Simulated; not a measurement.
# NbRu(001) seen layer by layer

A slab of NbRu (space group P4/mmm) with (001) faces that both end in Ru, which leaves the slab with another make-up than the crystal, 7 atomic planes thick (a = 3.000 Å in the plane). Dots are coloured by the share of each state in the outer layers of the two faces and the vacuum beyond; lines join the levels by number. Taken from an LDA calculation by the program (a plane-wave cutoff of 420 eV and 12 × 12 × 1 k-points). Zero is the Fermi level.

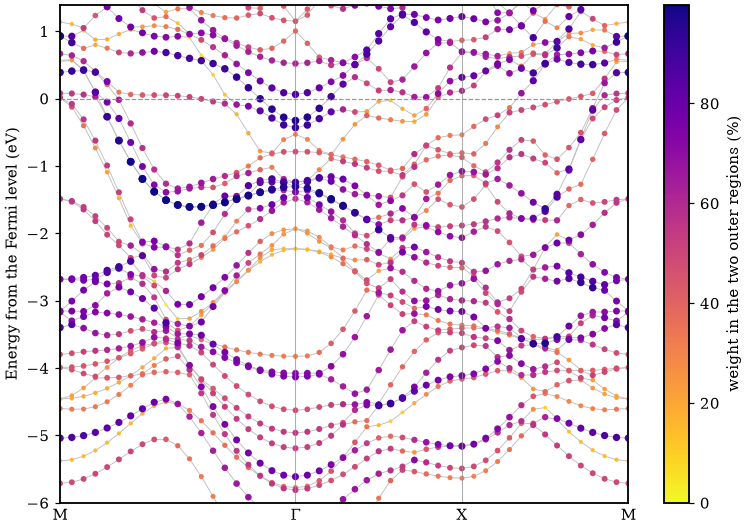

**Which states would you call surface states, and how can you tell?** Those with their weight in the outer layers and next to none in the middle, such as the level at 0.93 eV at M. With only 7 planes, though, a film level with a node in the middle can look much the same.

**Why are there so many separate lines?** The slab is 7 atomic planes thick, so each bulk band appears as a bundle of standing waves across the film.

Levels at the labelled points that keep to the outer layers:

| point | energy (eV) | weight in the two outer regions (%) | weight in the middle region (%) |
| --- | --- | --- | --- |
| M | 0.93 | 100 | 0 |
| Γ | −0.33 | 97 | 2 |
| Γ | −1.31 | 95 | 4 |
| M | 0.39 | 94 | 5 |
| Γ | −0.43 | 92 | 6 |

For comparison, half of all levels shown have more than 55 % of their weight in the outer regions and more than 40 % in the middle one. In a film of 7 planes other surface states can reach the middle too and so miss this list.

Whether NbRu takes this crystal structure at room conditions isn't tested here. Spin–orbit coupling is left out.

Measured cost: 12 s on 4 threads of AMD EPYC 7B13 (Zen 3), shared host (SCF, states at listed k-points, fields at the nuclei and DOS, LDA, Nb3Ru4, 7 atoms, k-mesh 12×12×1, cutoff 420 eV).
